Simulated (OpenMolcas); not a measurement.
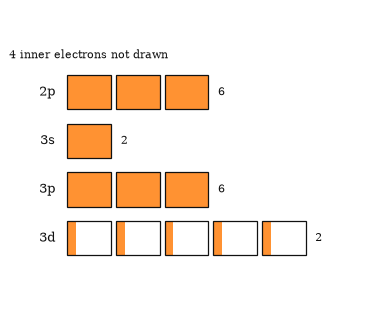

*The outer shells of the leading configuration of the lowest level: a box for each of the 2l + 1 orbitals, shaded by the share of the shell that is filled, with the electron count at the right.*

# Multiconfigurational calculation, with input and output: Cr⁴⁺

Cr⁴⁺, among 6 point charges of −2 e at 1.87 Å, trigonal prism (D3h), axial distortion 1.16, whose field is part of the energies. Computed at this level: state-averaged SS-CASPT2, IPEA shift 0.25, imaginary shift 0.1 hartree, closed shells 3s 3p correlated, active space 2 electrons in the shell 3d, basis ANO-RCC-VTZP, DKH2 scalar Hamiltonian, spin-orbit coupling by RASSI with atomic mean-field integrals (OpenMolcas).

Input file:
```
&GATEWAY
Coord
1

Cr 0.0 0.0 0.0
Basis=ANO-RCC-VTZP
Group=NoSym
NoMove
AngMom=0.0 0.0 0.0
AMFI
XField
6 Angstrom 0
1.567531 0.000000 1.019679 -2.000000
-0.783766 1.357522 1.019679 -2.000000
-0.783766 -1.357522 1.019679 -2.000000
1.567531 0.000000 -1.019679 -2.000000
-0.783766 1.357522 -1.019679 -2.000000
-0.783766 -1.357522 -1.019679 -2.000000
&SEWARD
&RASSCF
FileOrb=start.orb
Symmetry=1
Spin=3
nActEl=2 0 0
Inactive=9
Ras2=5
CIRoot=10 10 1
SDav=10
CIMx=300
Iter=120 100
PrWF=0.3
OrbListing=Nothing
MaxOrb=0
LevShft=1.5
>>> COPY $Project.JobIph JOB001
&RASSCF
FileOrb=start.orb
Symmetry=1
Spin=1
nActEl=2 0 0
Inactive=9
Ras2=5
CIRoot=15 15 1
SDav=15
CIMx=300
Iter=120 100
PrWF=0.3
OrbListing=Nothing
MaxOrb=0
>>> COPY $Project.JobIph JOB002
&RASSI
NrOfJobIphs=2 10 15
1 2 3 4 5 6 7 8 9 10
1 2 3 4 5 6 7 8 9 10 11 12 13 14 15
IphNames
JOB001
JOB002
EJob
SpinOrbit
DIPRint=1.0
SOCoupling=1000.0
Subsets=2
Property=9
'ANGMOM' 1 'ANGMOM' 2 'ANGMOM' 3 'MLTPL  1' 1 'MLTPL  1' 2 'MLTPL  1' 3
'AMFI' 1 'AMFI' 2 'AMFI' 3
SOProperty=3
'ANGMOM' 1 'ANGMOM' 2 'ANGMOM' 3
>>> COPY JOB001 $Project.JobIph
&CASPT2
Multistate=10 1 2 3 4 5 6 7 8 9 10
NoMult
Frozen=5
IPEA=0.25
Imaginary=0.1
MaxIter=60
WThr=0.0 0.3 0.05
PrWF=0.5
NoMix
>>> COPY JOB002 $Project.JobIph
&CASPT2
Multistate=15 1 2 3 4 5 6 7 8 9 10 11 12 13 14 15
NoMult
Frozen=5
IPEA=0.25
Imaginary=0.1
MaxIter=60
WThr=0.0 0.3 0.05
PrWF=0.5
NoMix
```

The file start.orb holds starting orbitals from an earlier step. A driver script formed the levels outside the program, from RASSI's spin-orbit matrix and the CASPT2 energies (for multi-state variants, the effective Hamiltonian), averaged over the components of each term or state. The log and the time are those of the CASPT2 step.

Command:
```bash
OMP_NUM_THREADS=1 MOLCAS_MEM=1689 MOLCAS_PROJECT=a pymolcas a.inp > a.log  # once for each step of the input, in one work folder
```

Output (extracts):
```
--- CASPT2 ---
Orbital specifications:
      -----------------------

      Symmetry species                           1
                                                 a
      Frozen orbitals                            5
      Inactive orbitals                          4
      Active orbitals                            5
      Secondary orbitals                        45
      Deleted orbitals                           0
      Number of basis functions                 59
Type of calculation                        SS-CASPT2
      Fock operator                              state-specific
      IPEA shift                                 0.25
      Real shift                                 0.00
      Imaginary shift                            0.10
      The input orbitals will be transformed to quasi-canonical
Reference energy:       -1059.6013404028
      E2 (Non-variational):      -0.2985659335
      Shift correction:          -0.0000607618
      E2 (Variational):          -0.2986266953
      Total energy:           -1059.8999670982
      Residual norm:              0.0000000934
      Reference weight:           0.96221
      Contributions to the CASPT2 correlation energy
      Active & Virtual Only:         -0.0053684479
      One Inactive Excited:          -0.1092456857
      Two Inactive Excited:          -0.1839517999
Reference energy:       -1059.6013404011
      E2 (Non-variational):      -0.2989946789
      Shift correction:          -0.0000611439
      E2 (Variational):          -0.2990558227
      Total energy:           -1059.9003962239
      Residual norm:              0.0000001046
      Reference weight:           0.96209
      Contributions to the CASPT2 correlation energy
      Active & Virtual Only:         -0.0054388169
      One Inactive Excited:          -0.1095861080
      Two Inactive Excited:          -0.1839697539
::    CASPT2 Root  1     Total energy:  -1059.89996710
::    CASPT2 Root  2     Total energy:  -1059.90039622
::    CASPT2 Root  3     Total energy:  -1059.89620771
::    CASPT2 Root  4     Total energy:  -1059.89620731
::    CASPT2 Root  5     Total energy:  -1059.88863725
::    CASPT2 Root  6     Total energy:  -1059.88985386
::    CASPT2 Root  7     Total energy:  -1059.88986297
::    CASPT2 Root  8     Total energy:  -1059.82515191
::    CASPT2 Root  9     Total energy:  -1059.82515220
::    CASPT2 Root 10     Total energy:  -1059.81509198
--- CASPT2 ---
Orbital specifications:
      -----------------------

      Symmetry species                           1
                                                 a
      Frozen orbitals                            5
      Inactive orbitals                          4
      Active orbitals                            5
      Secondary orbitals                        45
      Deleted orbitals                           0
      Number of basis functions                 59
Type of calculation                        SS-CASPT2
      Fock operator                              state-specific
      IPEA shift                                 0.25
      Real shift                                 0.00
      Imaginary shift                            0.10
      The input orbitals will be transformed to quasi-canonical
Reference energy:       -1059.5277469786
      E2 (Non-variational):      -0.3133629256
      Shift correction:          -0.0000716300
      E2 (Variational):          -0.3134345556
      Total energy:           -1059.8411815342
      Residual norm:              0.0000001835
      Reference weight:           0.95880
      Contributions to the CASPT2 correlation energy
      Active & Virtual Only:         -0.0132755044
      One Inactive Excited:          -0.1084736705
      Two Inactive Excited:          -0.1916137507
Reference energy:       -1059.5243455166
      E2 (Non-variational):      -0.3154976405
      Shift correction:          -0.0000753475
      E2 (Variational):          -0.3155729880
      Total energy:           -1059.8399185046
      Residual norm:              0.0000003992
      Reference weight:           0.95806
      Contributions to the CASPT2 correlation energy
      Active & Virtual Only:         -0.0137421293
      One Inactive Excited:          -0.1088925246
      Two Inactive Excited:          -0.1928629867
::    CASPT2 Root  1     Total energy:  -1059.84118153
::    CASPT2 Root  2     Total energy:  -1059.83991850
::    CASPT2 Root  3     Total energy:  -1059.83994064
::    CASPT2 Root  4     Total energy:  -1059.83478144
::    CASPT2 Root  5     Total energy:  -1059.83477965
::    CASPT2 Root  6     Total energy:  -1059.80037148
::    CASPT2 Root  7     Total energy:  -1059.80037140
::    CASPT2 Root  8     Total energy:  -1059.80263048
::    CASPT2 Root  9     Total energy:  -1059.79468326
::    CASPT2 Root 10     Total energy:  -1059.79470754
::    CASPT2 Root 11     Total energy:  -1059.79036920
::    CASPT2 Root 12     Total energy:  -1059.79025028
::    CASPT2 Root 13     Total energy:  -1059.78496675
::    CASPT2 Root 14     Total energy:  -1059.78496222
::    CASPT2 Root 15     Total energy:  -1059.65875637
```

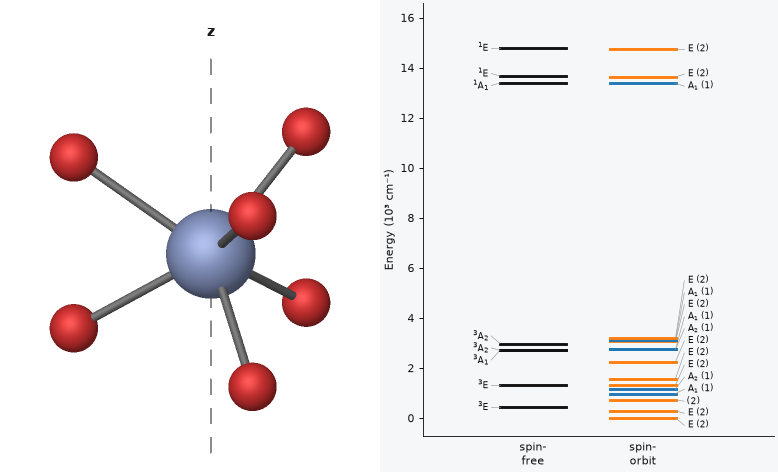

*Cr⁴⁺ (3d²) among 6 point charges of −2 e at 1.87 Å, arranged as: trigonal prism (D3h), axial distortion 1.16, with its levels. Labels give the representation in O, Td, D4 or D3 as the site allows (double group for half-integer spin) where it could be assigned and, in brackets, the degeneracy; spin-free states, where drawn, share the zero of the spin-orbit levels.*

The ground level is E, doubly degenerate, 100 % from states of spin multiplicity 3. Its principal g values are all close to zero. The next level lies at 280 cm⁻¹ (E). The lowest spin-free state is ³E, from the free-ion F term; of the same spin there follow at 872 cm⁻¹ (³E), 2,260 cm⁻¹ (³A₁) and 2,270 cm⁻¹ (³A₂) above it.

Summary:

- outcome: converged
- energy of the lowest spin-free term: −1059.90018 hartree
- energy of the lowest spin-orbit level: −1059.90219 hartree
- CASPT2 correlation energy: −0.2988 hartree
- largest spread among components of a term: 94.2 cm⁻¹
- lowest reference weight: 0.952
- hardware: 1 thread of Intel Xeon (Granite Rapids), 64 GiB of memory available, shared host
- wall time: 3.8 s

Remarks:

The components of ³E, which symmetry makes degenerate, are split by 94 cm⁻¹ in CASPT2. This is an artefact; the levels of such states rest on averages and are uncertain by about as much. Caveats: point charges lack covalency, field too small at true ligand charges.
